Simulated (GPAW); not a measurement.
Consider InSe (R3m).

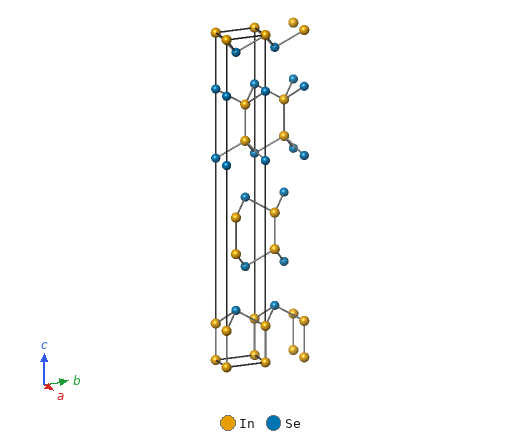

The structure (indium orange, selenium blue). Bonds to atoms that aren't drawn are left out. 1×2×1 conventional cells are drawn. Some periodic images of atoms are drawn too.

```
In Se
1.0
     2.00000    1.15470    8.44000
    -2.00000    1.15470    8.44000
     0.00000   -2.30940    8.44000
In Se
2 2
Direct
  0.88860 0.88860 0.88860
  0.00000 0.00000 0.00000
  0.17190 0.17190 0.17190
  0.38350 0.38350 0.38350
```

Absorber: atom 2, with 3 Se at 2.64 Å (pyramidal, site symmetry 3m). Method: GPAW, LDA, full core hole (charged cell), 12-atom cell with 6.9 Å between holes, 2×2×2 k points, dipole transitions, Gaussian full width 7.91 eV.

The database entry behind the starting cell differs from later determinations by our own check (c about 1.5 % long), so it need not match the best structure at ambient conditions.

Predict the near-edge structure at the In K edge.

Main maxima up to 30 eV above the zero (height): 4.8 eV (1.28). A K edge sees empty p states on the absorber. 

The In K spectrum (energy from the lowest empty level; intensity scaled to a mean of 1 over the first 20 eV; polarised curves are means over the symmetry-equivalent atoms):

```csv
E (eV),isotropic,ε ⊥ c,ε ∥ c
-2.0,0.33,0.37,0.25
-0.5,0.58,0.64,0.46
1.0,0.87,0.94,0.72
2.5,1.12,1.19,0.98
4.0,1.26,1.30,1.17
5.5,1.27,1.28,1.25
7.0,1.19,1.17,1.23
8.5,1.09,1.05,1.16
10.0,1.00,0.98,1.06
11.5,0.95,0.94,0.97
13.0,0.91,0.92,0.90
14.5,0.88,0.89,0.86
16.0,0.85,0.87,0.83
17.5,0.84,0.85,0.81
19.0,0.83,0.84,0.80
20.5,0.82,0.84,0.80
22.0,0.81,0.82,0.80
23.5,0.80,0.79,0.82
25.0,0.80,0.79,0.83
26.5,0.82,0.81,0.84
28.0,0.86,0.86,0.85
29.5,0.88,0.89,0.87
31.0,0.90,0.90,0.89
```

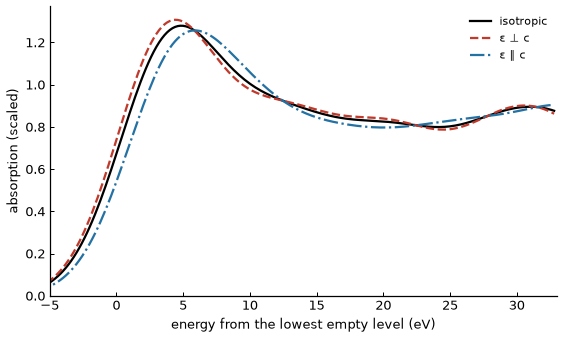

The In K edge.

The script folds with a Gaussian, whereas the core hole's own line is a Lorentzian, so the onset is too steep and the first peak too high. The crystal has 2 inequivalent In sites and not all are shown here, while a measurement adds them all. Lifetime broadening is put in by hand, and intensities beyond about 20 eV depend on it and on the partial waves. The structure is a published determination, not relaxed.

Measured cost of the runs behind these results (GPAW, LDA, InSe, cutoff 430 eV), all on 4 MPI ranks of Arm Neoverse V2, shared host:

| run | atoms | k-mesh | spectrum's k-mesh | empty bands | core hole | wall time |
| --- | --- | --- | --- | --- | --- | --- |
| SCF | 4 | 7×7×7 | – | – | – | 96 s |
| core-level spectrum | 12 | 2×2×2 | 2×2×2 | 211 | FCH | 2.7 min |

[Banner, clock and machine lines of the logs are left out without a mark of their own.]

[Logs are printed without paths, hosts, clocks, repeated set-up lines and the standing remarks that a program may print on its own settings, such as how far it seeks lower states.]

[Hosts, paths, dates, database ids (printed as entryN), source tags and the programs' standing remarks are cut or masked in the printed files.]

[Lists of maxima count a maximum above −3 eV only where it reaches 4 % of the highest in the window and stands out from its surroundings by 2 % of it (1.5 % where it reaches 55 %); shoulders and weaker maxima are passed over, and of the rest the first, up to two pre-edge ones and the few strongest are named.]
